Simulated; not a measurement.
# C2H8OSSi: a spread of methods and bases

How do the results and run time of C2H8OSSi respond when the settings are drawn wide?

Method: the settings change from run to run; program: unnamed code, Gaussian basis.

### Step 1. The molecule

The geometry comes from an earlier relaxation with PBE0-D4 in a triple-zeta def2 set; it is a stationary point, not always the lowest conformer.

SMILES `CO[SiH](C)S`, 13 atoms, charge 0, spin multiplicity 1.

Atoms are counted from 1 here; the program's logs count them from 0.

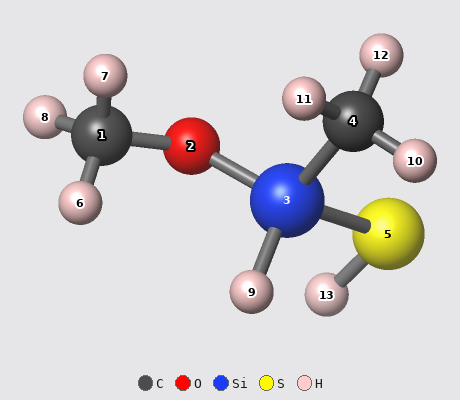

The structure; carbon dark grey, oxygen red, silicon blue, sulfur yellow, hydrogen pink; atoms are numbered from 1 in the order of the file.

### Step 2. r2SCAN0/def2-SVP

Set apart from the defaults: unrestricted orbitals, finite nuclei, D4 dispersion.

Input file in.yaml:

```yaml
crystal:
  periodic: [false, false, false]
  atoms:
    - {symbol: C, position_ang: [-1.461984, 0.829380, 1.167295]}
    - {symbol: O, position_ang: [-0.105983, 0.873280, 0.789252]}
    - {symbol: Si, position_ang: [0.461906, 0.143212, -0.568803]}
    - {symbol: C, position_ang: [0.659464, -1.693955, -0.372732]}
    - {symbol: S, position_ang: [2.395124, 0.925025, -0.992003]}
    - {symbol: H, position_ang: [-2.128525, 1.009683, 0.314864]}
    - {symbol: H, position_ang: [-1.720663, -0.138145, 1.612186]}
    - {symbol: H, position_ang: [-1.636296, 1.607801, 1.912267]}
    - {symbol: H, position_ang: [-0.489313, 0.456020, -1.672790]}
    - {symbol: H, position_ang: [1.006337, -2.147863, -1.304048]}
    - {symbol: H, position_ang: [-0.295984, -2.154644, -0.107911]}
    - {symbol: H, position_ang: [1.379747, -1.925717, 0.415245]}
    - {symbol: H, position_ang: [1.956571, 2.181221, -1.178020]}
basis:
  gaussian: {orbitals: def2-SVP, nuclear_model: gaussian}
magnetization: {spin_polarized: true, initial_magnetization: 0}
hamiltonian: {xc: {name: r2SCAN0}, dispersion: d4}
output: {forces: true}
```

Command:

```bash
dft run in.yaml --threads 4 --pin off --events-out ev --progress --plain --max-ram 10444MiB
```

Standard output, cut to the lines that bear on the results:

```text
Functional definition: r2SCAN0
  name "r2SCAN0"
  cite "Bursch, Neugebauer, Ehlert & Grimme, J. Chem. Phys. 156, 134105 (2022) doi:10.1063/5.0086040"
  cite "Furness, Kaplan, Ning, Perdew & Sun, J. Phys. Chem. Lett. 11, 8208 (2020) doi:10.1021/acs.jpclett.0c02405"
  cite "Furness, Kaplan, Ning, Perdew & Sun, J. Phys. Chem. Lett. 11, 9248 (2020) doi:10.1021/acs.jpclett.0c03077"
  parent r2scan
[...]
1162 factors; integrals over basis functions are off by at most 1.4e-3 eV
[...]
mean field -22952.92811115 eV, -843.5045500313 hartree, gradient 2.1e-5 eV, S^2 0.000000; 0 other end points of the search recorded, 0 dependent functions left out
[...]
reference -22952.92812055 eV, -843.5045503767 hartree; 29, 29 occupied and 89, 89 virtual orbitals, 1162 factors
Total energy: -22953.01560873 eV, -843.5077655082 hartree
Atom 0 at    -1.461984     0.829380     1.167295 Å, force     0.434761     0.060537    -0.041509 eV/Å
Atom 1 at    -0.105983     0.873280     0.789252 Å, force    -0.463706     0.136635     0.371449 eV/Å
Atom 2 at     0.461906     0.143212    -0.568803 Å, force     0.168101    -0.215776    -0.382661 eV/Å
Atom 3 at     0.659464    -1.693955    -0.372732 Å, force    -0.025243     0.157100    -0.007539 eV/Å
Atom 4 at     2.395124     0.925025    -0.992003 Å, force     0.077144    -0.009980    -0.020318 eV/Å
Atom 5 at    -2.128525     1.009683     0.314864 Å, force    -0.091866     0.021907    -0.084808 eV/Å
Atom 6 at    -1.720663    -0.138145     1.612186 Å, force    -0.052568    -0.104935     0.057687 eV/Å
Atom 7 at    -1.636296     1.607801     1.912267 Å, force    -0.061033     0.073718     0.091416 eV/Å
Atom 8 at    -0.489313     0.456020    -1.672790 Å, force    -0.013468     0.004650    -0.011780 eV/Å
Atom 9 at     1.006337    -2.147863    -1.304048 Å, force     0.046446    -0.065351    -0.111862 eV/Å
Atom 10 at    -0.295984    -2.154644    -0.107911 Å, force    -0.113816    -0.070704     0.033245 eV/Å
Atom 11 at     1.379747    -1.925717     0.415245 Å, force     0.090855    -0.029568     0.103142 eV/Å
Atom 12 at     1.956571     2.181221    -1.178020 Å, force     0.004392     0.041766     0.003540 eV/Å
Dipole moment:    -0.464014    -0.091551     0.029394 e Å
```

It took 2.5 s on 4 threads of Intel Xeon 6975P-C, shared host; peak memory 0.44 GiB.

Largest force 0.610 eV/Å, dipole 2.28 D, ⟨S²⟩ 0.000.

### Step 3. B3LYP/def2-TZVPD

Set apart from the defaults: charge -1, multiplicity 2, atoms shaken by 0.15 Å, D4 dispersion, relativity set to none.

Input file in.yaml:

```yaml
crystal:
  periodic: [false, false, false]
  atoms:
    - {symbol: C, position_ang: [-1.327743, 0.943309, 1.221763]}
    - {symbol: O, position_ang: [-0.089795, 0.823607, 0.773888]}
    - {symbol: Si, position_ang: [0.439668, 0.005957, -0.579527]}
    - {symbol: C, position_ang: [0.485566, -1.706449, -0.351456]}
    - {symbol: S, position_ang: [2.596733, 0.709127, -0.812620]}
    - {symbol: H, position_ang: [-2.238679, 0.720646, 0.370438]}
    - {symbol: H, position_ang: [-1.642941, 0.090828, 1.465342]}
    - {symbol: H, position_ang: [-1.490751, 1.459932, 2.107963]}
    - {symbol: H, position_ang: [-0.574467, 0.400971, -1.762159]}
    - {symbol: H, position_ang: [1.132755, -2.369927, -1.199321]}
    - {symbol: H, position_ang: [-0.469607, -1.772436, -0.159592]}
    - {symbol: H, position_ang: [1.278738, -1.973575, 0.351121]}
    - {symbol: H, position_ang: [1.916807, 2.290091, -1.010215]}
basis:
  gaussian: {orbitals: def2-TZVPD}
total_charge: -1
magnetization: {spin_polarized: true, initial_magnetization: 1}
hamiltonian: {xc: {name: B3LYP}, dispersion: d4, pseudopotentials: {relativity: none}}
output: {forces: true}
```

The command is unchanged.

Standard output, cut to the lines that bear on the results:

```text
Functional definition: B3LYP
  name "B3LYP"
  cite "Stephens, Devlin, Chabalowski & Frisch, J. Phys. Chem. 98, 11623 (1994) doi:10.1021/j100096a001"
  cite "Becke, Phys. Rev. A 38, 3098 (1988) doi:10.1103/PhysRevA.38.3098"
  cite "Lee, Yang & Parr, Phys. Rev. B 37, 785 (1988) doi:10.1103/PhysRevB.37.785"
  cite "Vosko, Wilk & Nusair, Can. J. Phys. 58, 1200 (1980) doi:10.1139/p80-159"
[...]
1525 factors; their error is unknown
[...]
mean field -22965.36262604 eV, -843.9615100252 hartree, gradient 5.7e-6 eV, S^2 0.753691; 5 other end points of the search recorded, 0 dependent functions left out
[...]
reference -22965.36291274 eV, -843.9615205612 hartree; 30, 29 occupied and 245, 246 virtual orbitals, 1525 factors
Total energy: -22965.90534041 eV, -843.9814544102 hartree
Atom 0 at    -1.327743     0.943309     1.221763 Å, force    -2.528053     1.763118    -4.171827 eV/Å
[...]
Atom 3 at     0.485566    -1.706449    -0.351456 Å, force     7.607400    -3.214388    -2.634299 eV/Å
Atom 4 at     2.596733     0.709127    -0.812620 Å, force    -2.339431     0.042385    -0.123554 eV/Å
Atom 5 at    -2.238679     0.720646     0.370438 Å, force     1.580481     2.738196     0.948540 eV/Å
Atom 6 at    -1.642941     0.090828     1.465342 Å, force    -1.842980    -7.714634     3.466740 eV/Å
Atom 7 at    -1.490751     1.459932     2.107963 Å, force    -0.326207     2.356705     0.906226 eV/Å
Atom 8 at    -0.574467     0.400971    -1.762159 Å, force     0.874703    -0.412111     1.185104 eV/Å
Atom 9 at     1.132755    -2.369927    -1.199321 Å, force    -2.736198     1.767839     1.156661 eV/Å
Atom 10 at    -0.469607    -1.772436    -0.159592 Å, force    -5.195557    -2.579039     1.288651 eV/Å
Atom 11 at     1.278738    -1.973575     0.351121 Å, force    -0.979645     0.316163     1.148594 eV/Å
Atom 12 at     1.916807     2.290091    -1.010215 Å, force     0.329629    -0.423652     0.032244 eV/Å
Dipole moment:    -1.090431    -0.831697     0.594341 e Å
```

Wall time 12 s (4 threads of Intel Xeon 6975P-C, shared host); peak memory 1.3 GiB.

Largest force 8.669 eV/Å, ⟨S²⟩ 0.754.

### Step 4. B97M-V/def2-TZVPP

Options: high accuracy.

Input file in.yaml:

```yaml
crystal:
  periodic: [false, false, false]
  atoms:
    - {symbol: C, position_ang: [-1.461984, 0.829380, 1.167295]}
    - {symbol: O, position_ang: [-0.105983, 0.873280, 0.789252]}
    - {symbol: Si, position_ang: [0.461906, 0.143212, -0.568803]}
    - {symbol: C, position_ang: [0.659464, -1.693955, -0.372732]}
    - {symbol: S, position_ang: [2.395124, 0.925025, -0.992003]}
    - {symbol: H, position_ang: [-2.128525, 1.009683, 0.314864]}
    - {symbol: H, position_ang: [-1.720663, -0.138145, 1.612186]}
    - {symbol: H, position_ang: [-1.636296, 1.607801, 1.912267]}
    - {symbol: H, position_ang: [-0.489313, 0.456020, -1.672790]}
    - {symbol: H, position_ang: [1.006337, -2.147863, -1.304048]}
    - {symbol: H, position_ang: [-0.295984, -2.154644, -0.107911]}
    - {symbol: H, position_ang: [1.379747, -1.925717, 0.415245]}
    - {symbol: H, position_ang: [1.956571, 2.181221, -1.178020]}
basis:
  gaussian: {orbitals: def2-TZVPP}
hamiltonian: {xc: {name: B97M-V}}
accuracy: high
```

Same command.

Standard output, cut to the lines that bear on the results:

```text
Functional definition: B97M-V
  name "B97M-V"
  cite "Mardirossian & Head-Gordon, J. Chem. Phys. 142, 074111 (2015) doi:10.1063/1.4907719"
  cite "Becke, J. Chem. Phys. 107, 8554 (1997) doi:10.1063/1.475007"
  cite "Vydrov & Van Voorhis, J. Chem. Phys. 133, 244103 (2010) doi:10.1063/1.3521275"
  # Of w^i u^j: cxij and so on, Table III.
[...]
  gx(w, u) = cx00 + cx01*u + cx02*u^2 + (cx10 + cx11*u)*w
  gss(w, u) = css00 + css02*u^2 + css10*w + (css32*w^3 + css42*w^4)*u^2
  gos(w, u) = cos00 + cos01*u + cos03*u^3 + cos10*w + cos32*w^3*u^2
[...]
      + integral(e_c_pw_mod_opposite_spin*gos(b97_w_opposite, b97_u_opposite)) + vv10(b, c)
5154 factors; integrals over basis functions are off by at most 2.7e-8 eV
[...]
mean field -22963.83055090 eV, -843.9052073022 hartree, gradient 6.0e-8 eV, S^2 0.000000; 0 other end points of the search recorded, 0 dependent functions left out
reference -22963.83055788 eV, -843.9052075585 hartree; 29, 29 occupied and 260, 260 virtual orbitals, 5154 factors
Total energy: -22963.83055788 eV, -843.9052075585 hartree
```

Run time: 26 s. Hardware: 4 threads of Intel Xeon 6975P-C, shared host; peak memory 2.7 GiB.

### Step 5. RPBE/x2c-TZVPPall

Set apart from the defaults: D3(BJ) dispersion.

in.yaml, as its differences from that of step 4:

```diff
@@ -17,4 +17,3 @@
 basis:
-  gaussian: {orbitals: def2-TZVPP}
-hamiltonian: {xc: {name: B97M-V}}
-accuracy: high
+  gaussian: {orbitals: x2c-TZVPPall}
+hamiltonian: {xc: {name: RPBE}, dispersion: d3bj}
```

Same command.

Standard output:

```text
Functional definition: RPBE
  name "RPBE"
  cite "Hammer, Hansen & Nørskov, Phys. Rev. B 59, 7413 (1999) doi:10.1103/PhysRevB.59.7413"
  cite "Perdew, Burke & Ernzerhof, Phys. Rev. Lett. 77, 3865 (1996) doi:10.1103/PhysRevLett.77.3865"
  parameter kappa = 0.804
  parameter beta = 0.06672455060314922
  exchange = rpbe_x(kappa = kappa, mu = beta*pi^2/3)
  correlation = pbe_c(beta = beta)
1577 factors; their error is unknown
mean field evaluation 1: about -23001.6767 eV, gradient 8.2e1 eV
mean field evaluation 2: about -22968.0398 eV, gradient 1.4e2 eV
mean field evaluation 4: about -23015.6462 eV, gradient 1.2e1 eV
mean field evaluation 8: about -23015.9037 eV, gradient 2.5e-1 eV
mean field evaluation 16: about -23015.8638 eV, gradient 8.9e-4 eV
mean field -23015.86382856 eV, -845.8173949867 hartree, gradient 7.9e-5 eV, S^2 0.000000; 0 other end points of the search recorded, 0 dependent functions left out
reference -23015.86387695 eV, -845.8173967649 hartree; 29, 29 occupied and 260, 260 virtual orbitals, 1577 factors
Total energy: -23017.48441163 eV, -845.8769503162 hartree
Relativity: scalar
```

Wall time 1.6 s (4 threads of Intel Xeon 6975P-C, shared host); peak memory 0.44 GiB.

### Step 6. r2SCAN0/def2-TZVPD

Options: relativity set to scalar, the search for lower states set to light.

in.yaml, as its differences from that of step 5:

```diff
@@ -17,3 +17,5 @@
 basis:
-  gaussian: {orbitals: x2c-TZVPPall}
-hamiltonian: {xc: {name: RPBE}, dispersion: d3bj}
+  gaussian: {orbitals: def2-TZVPD}
+hamiltonian: {xc: {name: r2SCAN0}, pseudopotentials: {relativity: scalar}}
+scf: {lower_state_search: light}
+output: {forces: true}
```

Same command.

Standard output, cut to the lines that bear on the results:

```text
Functional definition: r2SCAN0
  name "r2SCAN0"
  cite "Bursch, Neugebauer, Ehlert & Grimme, J. Chem. Phys. 156, 134105 (2022) doi:10.1063/5.0086040"
  cite "Furness, Kaplan, Ning, Perdew & Sun, J. Phys. Chem. Lett. 11, 8208 (2020) doi:10.1021/acs.jpclett.0c02405"
  cite "Furness, Kaplan, Ning, Perdew & Sun, J. Phys. Chem. Lett. 11, 9248 (2020) doi:10.1021/acs.jpclett.0c03077"
  parent r2scan
[...]
1551 factors; their error is unknown
[...]
mean field -23007.78642095 eV, -845.5205557323 hartree, gradient 3.0e-5 eV, S^2 0.000000; 0 other end points of the search recorded, 0 dependent functions left out
[...]
reference -23007.78643890 eV, -845.5205563917 hartree; 29, 29 occupied and 246, 246 virtual orbitals, 1551 factors
Total energy: -23007.78643890 eV, -845.5205563917 hartree
Relativity: scalar
[...]
Atom 3 at     0.659464    -1.693955    -0.372732 Å, force    -0.004669     0.009331     0.006289 eV/Å
Atom 4 at     2.395124     0.925025    -0.992003 Å, force    -0.145607     0.122801    -0.005278 eV/Å
Atom 5 at    -2.128525     1.009683     0.314864 Å, force     0.115168    -0.024036     0.121872 eV/Å
Atom 6 at    -1.720663    -0.138145     1.612186 Å, force     0.057492     0.142749    -0.072124 eV/Å
Atom 7 at    -1.636296     1.607801     1.912267 Å, force     0.039735    -0.123371    -0.121398 eV/Å
Atom 8 at    -0.489313     0.456020    -1.672790 Å, force     0.094199    -0.025510     0.112599 eV/Å
Atom 9 at     1.006337    -2.147863    -1.304048 Å, force    -0.049445     0.061293     0.133086 eV/Å
Atom 10 at    -0.295984    -2.154644    -0.107911 Å, force     0.133626     0.058934    -0.036609 eV/Å
Atom 11 at     1.379747    -1.925717     0.415245 Å, force    -0.099538     0.029713    -0.110356 eV/Å
Atom 12 at     1.956571     2.181221    -1.178020 Å, force     0.054000    -0.162550     0.025855 eV/Å
Dipole moment:    -0.404969    -0.121407     0.036656 e Å
```

Wall time 5.5 s (4 threads of Intel Xeon 6975P-C, shared host); peak memory 0.99 GiB.

Largest force 0.249 eV/Å, dipole 2.04 D.

(Continued in part 2 of 2.)
